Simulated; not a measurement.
**Ligand exchange: C2Br2ClF3 + SiH2Br2 → C2HBrClF3 + SiHBr3**

Gas-phase species: C2Br2ClF3 `FC(F)(Br)C(F)(Cl)Br`, singlet; SiH2Br2 (dibromosilane) `Br[SiH2]Br`, singlet; C2HBrClF3 (1-bromo-2-chloro-1,1,2-trifluoroethane) `FC(Cl)C(F)(F)Br`, singlet; SiHBr3 `Br[SiH](Br)Br`, singlet. The partners trade Br for H: C–Br and Si–H bonds give way to C–H and Si–Br.

Shapes, held fixed at every level: PBE0-D4/def2-TZVP. Flexible molecules stand in one conformer, not always the lowest. Programs: an electronic-structure code. The zero-point and thermal change to 298 K, harmonic and unscaled (PBE0-D4/def2-TZVP), is +10.8 kJ/mol.

**The experiment to reproduce.** Tabulated heats of formation (CRC Handbook of Chemistry and Physics, NIST-JANAF tables): C2Br2ClF3 -656.6 (CRC); SiH2Br2 -190.4 (JANAF); C2HBrClF3 -644.8 (CRC); SiHBr3 -201.7 (JANAF) kJ/mol, which give ΔH(298 K) = +0.5 kJ/mol.

```json
{"level": "HF/def2-TZVPP", "kind": "Hartree–Fock", "ΔH (kJ/mol)": "-177.9", "computed − measured": "-178.4"}
{"level": "SPW92/def2-TZVPP", "kind": "LDA", "ΔH (kJ/mol)": "-144.7", "computed − measured": "-145.2"}
{"level": "B2PLYP/def2-TZVPP", "kind": "double hybrid", "ΔH (kJ/mol)": "-158.2", "computed − measured": "-158.7"}
{"level": "CCSD(T)/def2-SVP", "kind": "coupled cluster or CI", "ΔH (kJ/mol)": "-147.3", "computed − measured": "-147.8"}
{"level": "CCSD/def2-SVP", "kind": "coupled cluster or CI", "ΔH (kJ/mol)": "-152.4", "computed − measured": "-152.9"}
{"level": "CCSD/def2-TZVPP", "kind": "coupled cluster or CI", "ΔH (kJ/mol)": "-158.2", "computed − measured": "-158.6"}
{"level": "CCSD(T)/def2-TZVPP", "kind": "coupled cluster or CI", "ΔH (kJ/mol)": "-153.5", "computed − measured": "-154.0"}
```

Nearest: SPW92/def2-TZVPP (-145.2); farthest: HF/def2-TZVPP (-178.4). 0 of 7 levels lie within 10 kJ/mol. The heats of C2HBrClF3 (1-bromo-2-chloro-1,1,2-trifluoroethane) come from older tables and can be uncertain by 10 kJ/mol or more. The tabulated values of C2Br2ClF3, SiH2Br2, SiHBr3 are in doubt (older tables, estimates, or at odds with other calculations) and kept here. Relativity is left out for Br. Outer-core shells of Br are correlated, in sets that cover them unevenly.

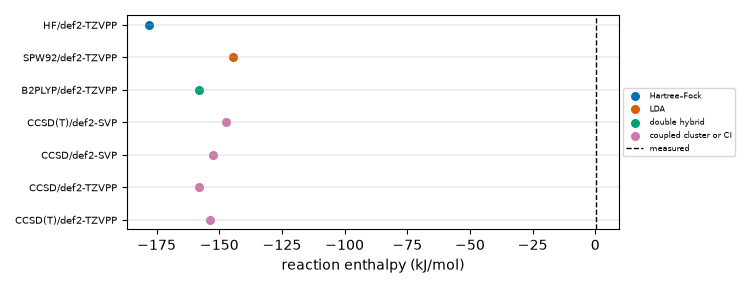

The values of the table, level by level.

Timing: 20 timed runs behind this (inputs of 5 to 8 atoms) took 0.8 to 90 s of wall time each (median 6.3 s), on 2 to 4 threads of various AMD EPYC, Arm Neoverse and Intel Xeon processors, plus one NVIDIA H100 GPU for 8 of the runs. Of these: CCSD(T)/def2-SVP single point (4 runs), 1.7 to 8.5 s each on 2 to 4 threads, plus one NVIDIA H100 GPU for 2 of the runs; PBE0-D4/def2-TZVP vibrational analysis (4 runs), 32 to 90 s each on 2 to 4 threads, plus one NVIDIA H100 GPU for 2 of the runs. The times give a sense of scale, and aren't a controlled comparison. The hosts and some GPUs were shared, so the times are rough. The program was a development build.
